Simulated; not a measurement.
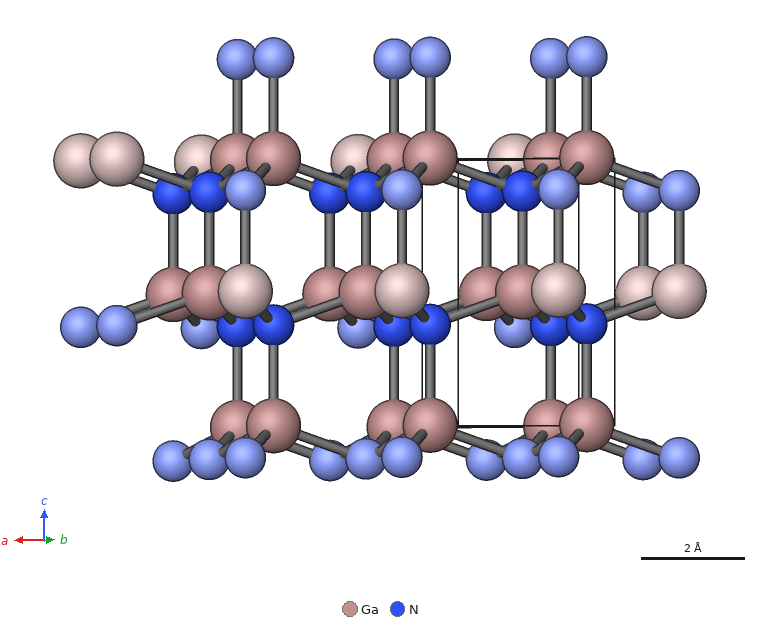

Fig. 1: The structure as given in the input (ball-and-stick view of the cell of the calculation, repeated 3 × 2 × 1, seen at an oblique angle; neighbours outside the cell are drawn fainter). Near neighbours in the crystal (not all of them lie inside the picture): Ga has 4 N at 1.95 to 1.96 Å; N has 4 Ga at 1.95 to 1.96 Å.

**GaN: geometry relaxation (part 1 of 2)**

System: GaN (P6₃mc, 4 atoms in the cell).
Method: DFT, PBE, plane waves, PAW, no spin polarisation.

The structure derives from a Materials Project entry.

## The program's output
```
Warning: basis.ecutwfc = 349.6663132609458 eV is below the records' recommended 420 eV, and the density's cutoff is lower with it unless basis.ecutrho_ratio is high enough to keep the records' density cutoff: compare with a run at a higher cutoff
The last accepted step is kept in [file] (removed where the run ends without a failure and the disk answers)
Engine: dft, aarch64-unknown-linux-gnu
Pseudopotentials: kind: paw
Pseudopotential: Ga, paw, valence charge 13, recommended cutoff 420 eV (normal), Ga.paw
Pseudopotential: N, paw, valence charge 5, recommended cutoff 420 eV (normal), N.paw
Functional definition: PBE
  parameter kappa = 0.804
  parameter beta = 0.06672455060314922
  exchange = pbe_x(kappa = kappa, mu = beta*pi^2/3)
  correlation = pbe_c(beta = beta)
Crystal: 4 atoms, lattice volume = 45.728 Å³
Basis set: ecut = 349.6663132609458 eV, 687 PW (Γ), exchange–correlation on 40×40×64 points (8 copies of the dense FFT grid, shifted against one another)
Bands: 22, of which v1, the nominal top of the filled ones, is band 18 counted from 1 (17 counted from 0)
Symmetry: 12 space group operations
Space group: P63mc (ITA 186), of the structure as read, at distance tolerance 3.6e-5 Å
k-points: 76 of 864 (time reversal used)
Non-local potential: Ga, projectors of the file, l = 0: 2, l = 1: 2, l = 2: 3, l = 3: 1
Non-local potential: N, projectors of the file, l = 0: 2, l = 1: 2, l = 2: 1
PAW form: soft (Blöchl's): semilocal exchange-correlation on the pseudo side does not see the compensation charge
PAW one-centre angular grid: Ga, 590 points (default); XC on 64 Gauss nodes
PAW one-centre angular grid: N, 110 points (default); XC on 64 Gauss nodes
Initial density: superposition of atomic densities (neutral atoms: chi_scale 0, normalization atom), corrected by the library's trained network
Initial wavefunctions: pseudopotential atomic-orbital guess
Functional: x = pbe(κ = 0.804, μ = 0.2195149727645171), c = pbe(β = 0.06672455060314922)
SCF iter   1: F=—  HF=-8335.684160 eV  |F-HF|=—  |Δ(HF+E_count)|=         —  Δρ=3.33e-3  dr2=1.46e-3  ethr=1.77e-3  ⟨swp⟩=5.2  Hψ=6735  notcnv=0
SCF iter   2: F=—  HF=-8335.687218 eV  |F-HF|=—  |Δ(HF+E_count)|=   3.06e-3  Δρ=3.17e-3  dr2=4.24e-3  ethr=4.07e-6  ⟨swp⟩=2.0  Hψ=3952  notcnv=0
SCF iter   3: F=—  HF=-8335.686078 eV  |F-HF|=—  |Δ(HF+E_count)|=   1.14e-3  Δρ=7.79e-4  dr2=2.87e-4  ethr=4.07e-6  ⟨swp⟩=2.0  Hψ=3342  notcnv=0
SCF iter   4: F=—  HF=-8335.686000 eV  |F-HF|=—  |Δ(HF+E_count)|=   7.75e-5  Δρ=1.86e-4  dr2=8.05e-6  ethr=7.98e-7  ⟨swp⟩=2.0  Hψ=2839  notcnv=0
SCF iter   5: F=—  HF=-8335.685934 eV  |F-HF|=—  |Δ(HF+E_count)|=   6.60e-5  Δρ=2.04e-5  dr2=6.96e-8  ethr=2.24e-8  ⟨swp⟩=2.0  Hψ=3033  notcnv=0
SCF iter   6: F=-8335.685934 eV  HF=-8335.685934 eV  |F-HF|=1.37e-9  |Δ(HF+E_count)|=   3.34e-8  Δρ=2.66e-6  dr2=1.38e-9  ethr=1.93e-10  ⟨swp⟩=4.7  Hψ=6871  notcnv=0
SCF 1 converged in 6 iterations: F = -8335.685934 eV  dr2 = 1.38e-9
  greatest PAW one-centre occupation: 0.995 electrons in one spin orbital (limit 2), on the Ga atom at site 1 (counted from 0), in its partial waves of l = 2
relax step   1: F+E_penalty+E_count = -8335.68593435 eV  Δ(F+E_penalty+E_count) = +0.000e0 eV  max|allowed force component| = 8.242e-3 eV/Å  Δτ_max = 0.0000 Å  P = +4.797 GPa  Ω = 45.728 Å³  (6 SCF iters, dr2 threshold 1.00e-7 eV, accepted)
Crystal: 4 atoms, lattice volume = 46.431 Å³
Basis set: ecut = 349.6663132609458 eV, 699 PW (Γ), exchange–correlation on 40×40×64 points (8 copies of the dense FFT grid, shifted against one another)
Initial density: handed on by an earlier stage of this run
Initial wavefunctions: those handed on with the density
iter 1 solved again at ethr=1.34e-5 eV; its pass at ethr=3.10e-3 eV (dr2=4.84e-3 eV) is discarded
SCF iter   1: F=—  HF=-8335.685292 eV  |F-HF|=—  |Δ(HF+E_count)|=         —  Δρ=3.05e-3  dr2=4.76e-3  ethr=1.34e-5  ⟨swp⟩=1.5  Hψ=8016  notcnv=0
SCF iter   2: F=—  HF=-8335.688702 eV  |F-HF|=—  |Δ(HF+E_count)|=   3.41e-3  Δρ=6.04e-3  dr2=1.61e-2  ethr=1.32e-5  ⟨swp⟩=2.1  Hψ=3369  notcnv=0  recentre
SCF iter   3: F=—  HF=-8335.684052 eV  |F-HF|=—  |Δ(HF+E_count)|=   4.65e-3  Δρ=3.64e-4  dr2=6.17e-5  ethr=1.32e-5  ⟨swp⟩=2.0  Hψ=3344  notcnv=0
SCF iter   4: F=—  HF=-8335.683989 eV  |F-HF|=—  |Δ(HF+E_count)|=   6.30e-5  Δρ=1.05e-4  dr2=3.54e-6  ethr=1.71e-7  ⟨swp⟩=2.0  Hψ=2963  notcnv=0
SCF iter   5: F=-8335.683987 eV  HF=-8335.683987 eV  |F-HF|=8.22e-9  |Δ(HF+E_count)|=   1.71e-6  Δρ=1.08e-5  dr2=2.61e-8  ethr=1.11e-9  ⟨swp⟩=5.2  Hψ=7405  notcnv=0
SCF 2 converged in 5 iterations: F = -8335.683987 eV  dr2 = 2.61e-8
relax step   2: F+E_penalty+E_count = -8335.68398711 eV  Δ(F+E_penalty+E_count) = +1.947e-3 eV  max|allowed force component| = 2.968e-3 eV/Å  Δτ_max = 0.0005 Å  P = +1.477 GPa  Ω = 46.431 Å³  energy of the carried Pulay correction = -1.564e-2 eV  (5 SCF iters, dr2 threshold 4.00e-7 eV, accepted)
Crystal: 4 atoms, lattice volume = 46.752 Å³
iter 1 solved again at ethr=2.58e-6 eV; its pass at ethr=3.10e-3 eV (dr2=9.30e-4 eV) is discarded
SCF iter   1: F=—  HF=-8335.678746 eV  |F-HF|=—  |Δ(HF+E_count)|=         —  Δρ=1.34e-3  dr2=9.28e-4  ethr=2.58e-6  ⟨swp⟩=2.4  Hψ=8000  notcnv=0
SCF iter   2: F=—  HF=-8335.679415 eV  |F-HF|=—  |Δ(HF+E_count)|=   6.69e-4  Δρ=2.66e-3  dr2=3.16e-3  ethr=2.58e-6  ⟨swp⟩=2.1  Hψ=3349  notcnv=0  recentre
SCF iter   3: F=—  HF=-8335.678505 eV  |F-HF|=—  |Δ(HF+E_count)|=   9.11e-4  Δρ=1.66e-4  dr2=1.30e-5  ethr=2.58e-6  ⟨swp⟩=2.0  Hψ=3339  notcnv=0
SCF iter   4: F=—  HF=-8335.678445 eV  |F-HF|=—  |Δ(HF+E_count)|=   5.99e-5  Δρ=4.75e-5  dr2=7.47e-7  ethr=3.61e-8  ⟨swp⟩=2.0  Hψ=2968  notcnv=0
SCF iter   5: F=-8335.678444 eV  HF=-8335.678444 eV  |F-HF|=2.13e-9  |Δ(HF+E_count)|=   3.56e-7  Δρ=4.82e-6  dr2=5.06e-9  ethr=1.11e-9  ⟨swp⟩=5.0  Hψ=7380  notcnv=0
SCF 3 converged in 5 iterations: F = -8335.678444 eV  dr2 = 5.06e-9
relax step   3: F+E_penalty+E_count = -8335.67844433 eV  Δ(F+E_penalty+E_count) = +5.543e-3 eV  max|allowed force component| = 4.297e-4 eV/Å  Δτ_max = 0.0002 Å  P = +0.032 GPa  Ω = 46.752 Å³  energy of the carried Pulay correction = -2.269e-2 eV  (5 SCF iters, dr2 threshold 4.00e-7 eV, accepted)
Crystal: 4 atoms, lattice volume = 46.758 Å³
iter 1 solved again at ethr=4.10e-9 eV; its pass at ethr=3.10e-3 eV (dr2=1.48e-6 eV) is discarded
SCF iter   1: F=—  HF=-8335.678356 eV  |F-HF|=—  |Δ(HF+E_count)|=         —  Δρ=8.14e-5  dr2=1.49e-6  ethr=4.10e-9  ⟨swp⟩=2.2  Hψ=8225  notcnv=0
SCF iter   2: F=—  HF=-8335.678296 eV  |F-HF|=—  |Δ(HF+E_count)|=   6.03e-5  Δρ=6.37e-5  dr2=1.76e-6  ethr=4.10e-9  ⟨swp⟩=2.0  Hψ=3040  notcnv=0
SCF iter   3: F=—  HF=-8335.678296 eV  |F-HF|=—  |Δ(HF+E_count)|=   3.92e-7  Δρ=3.17e-5  dr2=4.66e-7  ethr=4.10e-9  ⟨swp⟩=2.0  Hψ=3033  notcnv=0
SCF iter   4: F=—  HF=-8335.678295 eV  |F-HF|=—  |Δ(HF+E_count)|=   1.31e-7  Δρ=6.13e-6  dr2=1.44e-8  ethr=1.30e-9  ⟨swp⟩=2.0  Hψ=2125  notcnv=0
SCF iter   5: F=-8335.678295 eV  HF=-8335.678295 eV  |F-HF|=8.60e-10  |Δ(HF+E_count)|=   4.91e-9  Δρ=1.21e-6  dr2=5.22e-10  ethr=3.85e-11  ⟨swp⟩=4.0  Hψ=5932  notcnv=0
SCF 4 converged in 5 iterations: F = -8335.678295 eV  dr2 = 5.22e-10
  greatest PAW one-centre occupation: 0.995 electrons in one spin orbital (limit 2), on the Ga atom at site 0 (counted from 0), in its partial waves of l = 2
relax step   4: F+E_penalty+E_count = -8335.67829546 eV  Δ(F+E_penalty+E_count) = +1.489e-4 eV  max|allowed force component| = 4.780e-3 eV/Å  Δτ_max = 0.0003 Å  P = +0.001 GPa  Ω = 46.758 Å³  energy of the carried Pulay correction = -2.284e-2 eV  (5 SCF iters, dr2 threshold 1.39e-8 eV, accepted)
Initial wavefunctions: pseudopotential atomic-orbital guess (no wavefunctions were taken with the density)
iter 1 solved again at ethr=3.02e-7 eV; its pass at ethr=3.10e-3 eV (dr2=1.09e-4 eV) is discarded
SCF iter   1: F=—  HF=-8335.690767 eV  |F-HF|=—  |Δ(HF+E_count)|=         —  Δρ=1.79e-3  dr2=7.56e-5  ethr=3.02e-7  ⟨swp⟩=3.0  Hψ=10552  notcnv=0
SCF iter   2: F=—  HF=-8335.703169 eV  |F-HF|=—  |Δ(HF+E_count)|=   1.24e-2  Δρ=6.74e-4  dr2=1.88e-4  ethr=2.10e-7  ⟨swp⟩=2.0  Hψ=3306  notcnv=0
SCF iter   3: F=—  HF=-8335.703109 eV  |F-HF|=—  |Δ(HF+E_count)|=   5.97e-5  Δρ=2.15e-4  dr2=1.96e-5  ethr=2.10e-7  ⟨swp⟩=2.0  Hψ=3040  notcnv=0
SCF iter   4: F=—  HF=-8335.703104 eV  |F-HF|=—  |Δ(HF+E_count)|=   5.03e-6  Δρ=6.07e-5  dr2=1.10e-6  ethr=5.44e-8  ⟨swp⟩=2.6  Hψ=2801  notcnv=0
SCF iter   5: F=—  HF=-8335.703102 eV  |F-HF|=—  |Δ(HF+E_count)|=   2.11e-6  Δρ=9.60e-6  dr2=2.61e-8  ethr=3.06e-9  ⟨swp⟩=2.0  Hψ=3020  notcnv=0
SCF iter   6: F=—  HF=-8335.703102 eV  |F-HF|=—  |Δ(HF+E_count)|=   2.61e-8  Δρ=1.38e-6  dr2=5.31e-10  ethr=7.24e-11  ⟨swp⟩=2.0  Hψ=3040  notcnv=0
SCF iter   7: F=-8335.703102 eV  HF=-8335.703102 eV  |F-HF|=1.09e-11  |Δ(HF+E_count)|=   1.27e-9  Δρ=1.38e-7  dr2=5.81e-12  ethr=1.00e-12  ⟨swp⟩=3.0  Hψ=7284  notcnv=0
SCF 5 converged in 7 iterations: F = -8335.703102 eV  dr2 = 5.81e-12
relax step   5: F+E_penalty+E_count = -8335.70310190 eV  Δ(F+E_penalty+E_count) = -2.481e-2 eV  max|allowed force component| = 5.279e-3 eV/Å  Δτ_max = 0.0000 Å  P = +0.692 GPa  Ω = 46.758 Å³  stress off target by 7.61e-1 GPa  SCF on the basis re-selected at this cell (its energy is not comparable with the rows above)  (7 SCF iters)
basis re-selected at this cell: Δ(F+E_penalty+E_count) = -2.481e-2 eV, ΔP = +0.691 GPa vs the last step (what re-selecting the basis moved, of the pressure what is left beyond the Pulay correction that the steps carried, after the strain that the cell walked since its last selection, with what the two solves' SCF thresholds leave and, on support functions, any second-order correction that the steps lacked; it is no measure of the basis error at this ecutwfc). This SCF's stress stands 7.61e-1 GPa from its target on what of the cell is left free (relax.cell.stress_tol is 5.00e-2 GPa) and its largest allowed force component is 5.28e-3 eV/Å (relax.f_tol is 5.00e-3 eV/Å): not within both, so this SCF does not close the relaxation
Crystal: 4 atoms, lattice volume = 46.906 Å³
iter 1 solved again at ethr=5.34e-7 eV; its pass at ethr=3.10e-3 eV (dr2=1.92e-4 eV) is discarded
SCF iter   1: F=—  HF=-8335.700258 eV  |F-HF|=—  |Δ(HF+E_count)|=         —  Δρ=6.07e-4  dr2=1.92e-4  ethr=5.34e-7  ⟨swp⟩=2.5  Hψ=7922  notcnv=0
SCF iter   2: F=—  HF=-8335.700338 eV  |F-HF|=—  |Δ(HF+E_count)|=   7.96e-5  Δρ=1.21e-3  dr2=6.62e-4  ethr=5.34e-7  ⟨swp⟩=2.1  Hψ=3326  notcnv=0
SCF iter   3: F=—  HF=-8335.700149 eV  |F-HF|=—  |Δ(HF+E_count)|=   1.88e-4  Δρ=8.55e-5  dr2=2.63e-6  ethr=5.34e-7  ⟨swp⟩=2.0  Hψ=3040  notcnv=0
SCF iter   4: F=—  HF=-8335.700148 eV  |F-HF|=—  |Δ(HF+E_count)|=   1.33e-6  Δρ=2.98e-5  dr2=2.62e-7  ethr=1.11e-9  ⟨swp⟩=6.1  Hψ=7660  notcnv=0
SCF iter   5: F=-8335.700148 eV  HF=-8335.700148 eV  |F-HF|=4.02e-8  |Δ(HF+E_count)|=   2.80e-7  Δρ=6.91e-6  dr2=1.38e-8  ethr=7.27e-10  ⟨swp⟩=4.7  Hψ=6787  notcnv=0
SCF 6 converged in 5 iterations: F = -8335.700148 eV  dr2 = 1.38e-8
relax step   6: F+E_penalty+E_count = -8335.70014759 eV  Δ(F+E_penalty+E_count) = +2.954e-3 eV  max|allowed force component| = 6.460e-3 eV/Å  Δτ_max = 0.0000 Å  P = +0.102 GPa  Ω = 46.906 Å³  energy of the carried Pulay correction = -3.316e-3 eV  (5 SCF iters, dr2 threshold 4.00e-7 eV, accepted)
Crystal: 4 atoms, lattice volume = 46.931 Å³
iter 1 solved again at ethr=1.98e-8 eV; its pass at ethr=3.10e-3 eV (dr2=7.14e-6 eV) is discarded
SCF iter   1: F=—  HF=-8335.699639 eV  |F-HF|=—  |Δ(HF+E_count)|=         —  Δρ=1.31e-4  dr2=7.69e-6  ethr=1.98e-8  ⟨swp⟩=2.1  Hψ=8290  notcnv=0
SCF iter   2: F=—  HF=-8335.699582 eV  |F-HF|=—  |Δ(HF+E_count)|=   5.63e-5  Δρ=2.15e-4  dr2=2.05e-5  ethr=1.98e-8  ⟨swp⟩=2.0  Hψ=3046  notcnv=0
SCF iter   3: F=—  HF=-8335.699577 eV  |F-HF|=—  |Δ(HF+E_count)|=   5.79e-6  Δρ=3.63e-5  dr2=6.14e-7  ethr=1.98e-8  ⟨swp⟩=2.0  Hψ=3040  notcnv=0
SCF iter   4: F=-8335.699576 eV  HF=-8335.699576 eV  |F-HF|=3.56e-8  |Δ(HF+E_count)|=   2.05e-7  Δρ=6.57e-6  dr2=1.20e-8  ethr=2.91e-10  ⟨swp⟩=3.0  Hψ=7536  notcnv=0
SCF 7 converged in 4 iterations: F = -8335.699576 eV  dr2 = 1.20e-8
relax step   7: F+E_penalty+E_count = -8335.69957645 eV  Δ(F+E_penalty+E_count) = +5.711e-4 eV  max|allowed force component| = 5.001e-3 eV/Å  Δτ_max = 0.0003 Å  P = +0.002 GPa  Ω = 46.931 Å³  energy of the carried Pulay correction = -3.898e-3 eV  (4 SCF iters, dr2 threshold 1.05e-7 eV, accepted)
iter 1 solved again at ethr=6.46e-10 eV; its pass at ethr=3.10e-3 eV (dr2=2.33e-7 eV) is discarded
SCF iter   1: F=—  HF=-8335.699636 eV  |F-HF|=—  |Δ(HF+E_count)|=         —  Δρ=3.36e-5  dr2=3.23e-7  ethr=6.46e-10  ⟨swp⟩=2.0  Hψ=8320  notcnv=0
SCF iter   2: F=—  HF=-8335.699576 eV  |F-HF|=—  |Δ(HF+E_count)|=   6.03e-5  Δρ=1.70e-5  dr2=1.11e-7  ethr=6.46e-10  ⟨swp⟩=2.0  Hψ=3040  notcnv=0
SCF iter   3: F=—  HF=-8335.699576 eV  |F-HF|=—  |Δ(HF+E_count)|=   6.13e-8  Δρ=6.57e-6  dr2=1.73e-8  ethr=3.10e-10  ⟨swp⟩=2.0  Hψ=3039  notcnv=0
SCF iter   4: F=-8335.699576 eV  HF=-8335.699576 eV  |F-HF|=3.58e-10  |Δ(HF+E_count)|=   1.01e-8  Δρ=1.28e-6  dr2=6.79e-10  ethr=3.19e-11  ⟨swp⟩=4.0  Hψ=6056  notcnv=0
SCF 8 converged in 4 iterations: F = -8335.699576 eV  dr2 = 6.79e-10
relax step   8: F+E_penalty+E_count = -8335.69957581 eV  Δ(F+E_penalty+E_count) = +6.389e-7 eV  max|allowed force component| = 6.194e-5 eV/Å  Δτ_max = 0.0001 Å  P = +0.001 GPa  Ω = 46.931 Å³  energy of the carried Pulay correction = -3.903e-3 eV  (4 SCF iters, dr2 threshold 1.15e-8 eV, accepted)
iter 1 solved again at ethr=3.95e-8 eV; its pass at ethr=3.10e-3 eV (dr2=1.42e-5 eV) is discarded
SCF iter   1: F=—  HF=-8335.702702 eV  |F-HF|=—  |Δ(HF+E_count)|=         —  Δρ=5.12e-5  dr2=3.12e-7  ethr=3.95e-8  ⟨swp⟩=3.1  Hψ=11515  notcnv=0
SCF iter   2: F=—  HF=-8335.702643 eV  |F-HF|=—  |Δ(HF+E_count)|=   5.97e-5  Δρ=4.97e-5  dr2=8.68e-7  ethr=8.66e-10  ⟨swp⟩=2.0  Hψ=3040  notcnv=0
SCF iter   3: F=—  HF=-8335.702642 eV  |F-HF|=—  |Δ(HF+E_count)|=   3.44e-7  Δρ=1.72e-5  dr2=1.28e-7  ethr=8.66e-10  ⟨swp⟩=2.0  Hψ=3040  notcnv=0
SCF iter   4: F=—  HF=-8335.702642 eV  |F-HF|=—  |Δ(HF+E_count)|=   3.42e-8  Δρ=4.12e-6  dr2=5.06e-9  ethr=3.57e-10  ⟨swp⟩=2.0  Hψ=2162  notcnv=0
SCF iter   5: F=—  HF=-8335.702642 eV  |F-HF|=—  |Δ(HF+E_count)|=   4.75e-9  Δρ=6.50e-7  dr2=9.57e-11  ethr=1.41e-11  ⟨swp⟩=2.0  Hψ=3025  notcnv=0
SCF iter   6: F=-8335.702642 eV  HF=-8335.702642 eV  |F-HF|=5.46e-12  |Δ(HF+E_count)|=  9.09e-12  Δρ=5.74e-8  dr2=6.36e-13  ethr=1.00e-12  ⟨swp⟩=4.0  Hψ=6087  notcnv=0
SCF 9 converged in 6 iterations: F = -8335.702642 eV  dr2 = 6.36e-13
relax step   9: F+E_penalty+E_count = -8335.70264214 eV  Δ(F+E_penalty+E_count) = -3.066e-3 eV  max|allowed force component| = 2.160e-4 eV/Å  Δτ_max = 0.0000 Å  P = +0.056 GPa  Ω = 46.931 Å³  stress off target by 6.04e-2 GPa  SCF on the basis re-selected at this cell (its energy is not comparable with the rows above)  (6 SCF iters)
basis re-selected at this cell: Δ(F+E_penalty+E_count) = -3.066e-3 eV, ΔP = +0.055 GPa vs the last step (what re-selecting the basis moved, of the pressure what is left beyond the Pulay correction that the steps carried, after the strain that the cell walked since its last selection, with what the two solves' SCF thresholds leave and, on support functions, any second-order correction that the steps lacked; it is no measure of the basis error at this ecutwfc). This SCF's stress stands 6.04e-2 GPa from its target on what of the cell is left free (relax.cell.stress_tol is 5.00e-2 GPa) and its largest allowed force component is 2.16e-4 eV/Å (relax.f_tol is 5.00e-3 eV/Å): not within both, so this SCF does not close the relaxation
Crystal: 4 atoms, lattice volume = 46.946 Å³
iter 1 solved again at ethr=5.11e-9 eV; its pass at ethr=3.10e-3 eV (dr2=1.84e-6 eV) is discarded
```

Timing: the run behind this (4 atoms in its input) needed 18 s of wall time on 4 threads of Arm Neoverse V1, with a peak memory of 0.4 GiB. Command: `dft run input.yaml --threads 4 --pin off --max-ram 8192MiB --backend cpu --events-out ev --progress --plain --runs-dir out`. The host was shared, so the time is rough. The program was a development build.
